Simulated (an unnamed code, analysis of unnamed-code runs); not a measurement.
# Does the charge change how F moves in LaOF (R-3m)?

One jump of F in LaOF (R-3m) at several charges. The case: F_i by the interstitialcy path.

Method: migration barriers of one hop by charge state from climbing-image bands, PBEsol; no image-charge correction, which largely cancels along a path, in analysis of the unnamed code runs 0.2.0.

**1. Starting point**

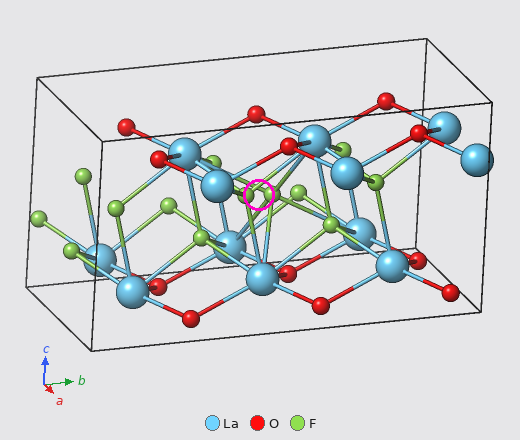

The cell as given, from a free direction (lanthanum blue, oxygen red, fluorine green). A ring marks the middle of the ideal hop wherever no atom is near it.

The cell holds 37 atoms: 12 La, 12 O and 13 F. Cell: a = 8.026 Å, b = 12.040 Å, c = 7.079 Å, α = 73.5°, β = 73.5°, γ = 60.0°. It derives from LaOF (space group R-3m). Nearest the centre at fractional (0.907, 0.438, 0.556): F37 at 1.22 Å, F11 at 1.22 Å, F24 at 2.30 Å, F30 at 2.30 Å, O27 at 2.39 Å, La26 at 2.48 Å, La20 at 2.48 Å, La7 at 2.50 Å.

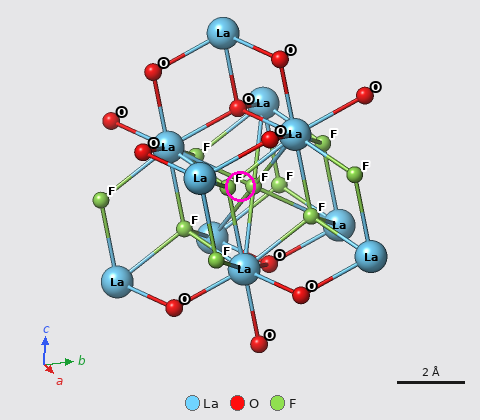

The atoms within 5 Å of the centre. A ring marks the middle of the ideal hop wherever no atom is near it.

Coordinates:

```xyz
37
Lattice="-4.0132 6.9511 0.0000 -12.0397 0.0000 0.0000 -2.0066 1.1585 6.6894" Properties=species:S:1:pos:R:3 pbc="T T T"
La   -2.0066    1.1585    1.5069
La   -6.0198    3.4756    5.1824
O    -4.0132    2.3170    5.8152
O    -4.0132    2.3170    0.8742
F    -2.0066    1.1585    4.1009
F    -6.0198    3.4756    2.5885
La   -6.0198    1.1585    1.5069
La  -10.0331    3.4756    5.1824
O    -8.0265    2.3170    5.8152
O    -8.0265    2.3170    0.8742
F    -6.0198    1.1585    4.1009
F   -10.0331    3.4756    2.5885
La  -10.0331    1.1585    1.5069
La  -14.0463    3.4756    5.1824
O   -12.0397    2.3170    5.8152
O   -12.0397    2.3170    0.8742
F   -10.0331    1.1585    4.1009
F   -14.0463    3.4756    2.5885
La   -4.0132    4.6341    1.5069
La   -8.0265    6.9511    5.1824
O    -6.0198    5.7926    5.8152
O    -6.0198    5.7926    0.8742
F    -4.0132    4.6341    4.1009
F    -8.0265    6.9511    2.5885
La   -8.0265    4.6341    1.5069
La  -12.0397    6.9511    5.1824
O   -10.0331    5.7926    5.8152
O   -10.0331    5.7926    0.8742
F    -8.0265    4.6341    4.1009
F   -12.0397    6.9511    2.5885
La  -12.0397    4.6341    1.5069
La  -16.0529    6.9511    5.1824
O   -14.0463    5.7926    5.8152
O   -14.0463    5.7926    0.8742
F   -12.0397    4.6341    4.1009
F   -16.0529    6.9511    2.5885
F   -10.0331    5.7926    3.3447
```

The cell's shortest repeat is 7.1 Å.

**2. The bands**

Climbing-image bands with the unnamed code at the zone centre alone, on 4 threads of AMD EPYC 7R43, shared host:

```csv
charge,moment (μB),images,iterations,energies along the band (eV),time
−1,0,5,8,"0.00, 0.14, 0.31, 0.36, 0.31, 0.14, 0.00",4.3 min
0,1,5,10,"0.00, 0.19, 0.51, 0.59, 0.47, 0.18, 0.00",16 min
```

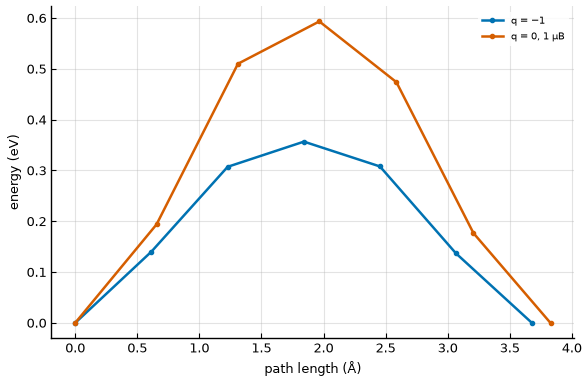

Energy along the path, by charge.

**3. Barriers and rates**

Arrhenius rates with an assumed prefactor of 1e13 per second. Table of hop rate by temperature:

```csv
temperature (K),charge -1 (1/s),"charge +0, moment 1 (1/s)"
200,10210,0.0111
300,1.0e7,1075
400,3.2e8,3.3e5
600,1.0e10,1.0e8
800,5.7e10,1.8e9
1000,1.6e11,1.0e10
```

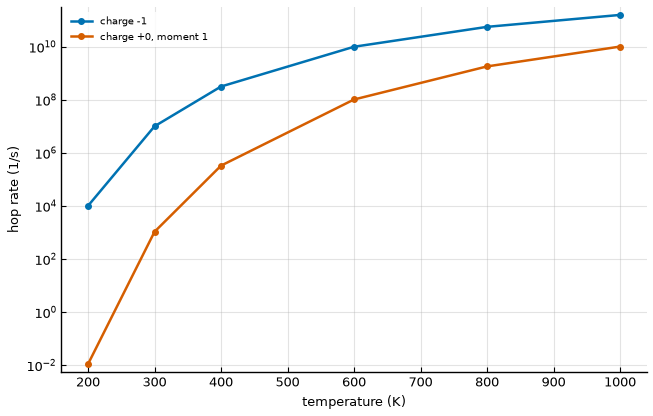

Hop rate, plotted against temperature.

**4. Outcome**

| Item | Value |
| --- | --- |
| barrier at charge minus 1 | 0.36 eV |
| barrier at charge 0, 1 μB | 0.59 eV |

What this shows: The barrier is lowest at charge −1 (0.36 eV) and highest at 0 (0.59 eV). No image-charge correction is applied. The order of the top as a saddle was not checked for all atoms, so a bent path could be lower. Limits: sampling at the zone centre alone can move energies of charged and open-shell states by tenths of an eV or more in cells of this size; periodic copies of the defect are only 7.1 Å apart; spin–orbit coupling, which can matter with heavy atoms, is left out.

[Logs are printed without paths, hosts, clocks, repeated set-up lines and the standing remarks that a program may print on its own settings, such as how far it seeks lower states.]

[Hosts, paths, dates, database ids (printed as entryN), source tags and the programs' standing remarks are cut or masked in the printed files.]
